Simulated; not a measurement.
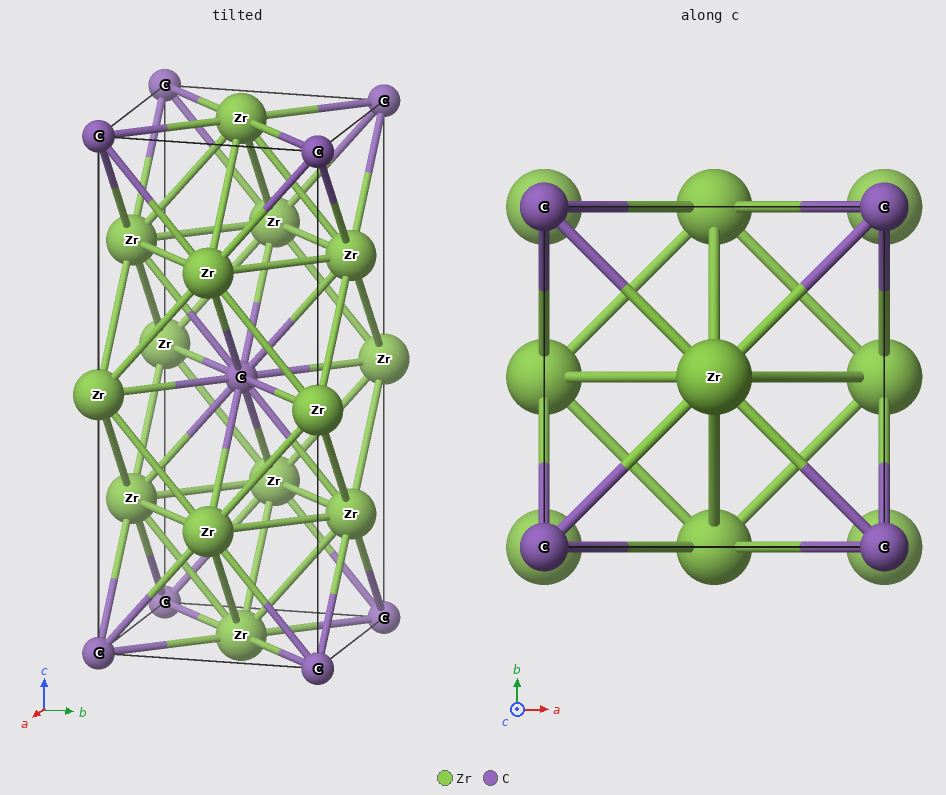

Crystal structure, ball-and-stick style, seen slightly off an axis and along the c axis. The conventional unit cell is outlined; an atom on or near a face, edge or corner is repeated at each equivalent position. Cell: a = 3.94 Å, b = 3.94 Å, c = 9.14 Å, α = 90.00°, β = 90.00°, γ = 90.00°.

Its origin is a structure type filled with these elements by a generator (whether the compound takes this form wasn't checked). Earlier steps of the study, as a rule a relaxation of our own, may have changed the cell and positions, so they can lie some per cent off the listed ones. It was run through an electronic-structure code as a DFT input.

### Caption:

The formula is Zr$_{3}$C. Space group I4/mmm (No. 139), lattice body-centred tetragonal. It has 8 atoms to the cell (6 Zr, 2 C). The numbers of neighbours within bonding distance are Zr 12 and C 12.

Level of theory and settings: DFT PBE, scalar-relativistic, plane waves, PAW, a basis cut at 420 eV, k-points about 0.14 Å⁻¹ apart, Gaussian smearing of 0.1 eV, no spin polarisation.

### Does it come out as a metal, or with a gap?

A metal: bands cross the Fermi level.

### What are the atomic charges by Bader's partition?

Zr +0.47 to +0.73 e; C -1.67 e.

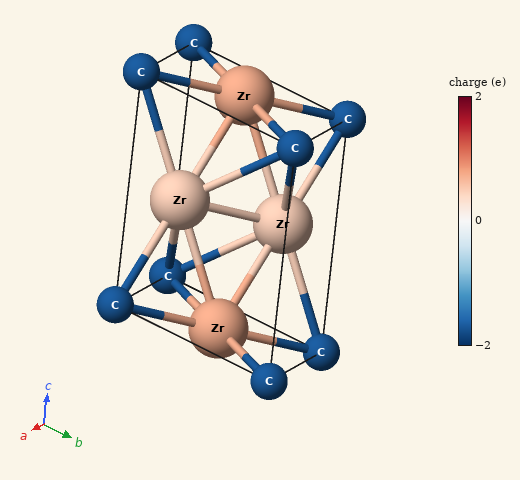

The atoms coloured by those charges. The run's cell of 4 atoms is drawn in a reduced setting, so axes and origin can differ from the first picture.

### Is this the optimised geometry for these settings?

Yes. All forces vanish to within 0.01 eV/Å. The pressure is 0.0 GPa, close to zero.

Cost: the PBE single point behind this (4 atoms in its input) took 4 min on one thread of Arm Neoverse N1, with a peak memory of 1 GiB. The command was `dft run input.yaml --threads 1 --pin off --max-ram 2560MiB --backend cpu --events-out ev --progress --plain --runs-dir out`. The host was shared, so the time is rough. The program was a development build.
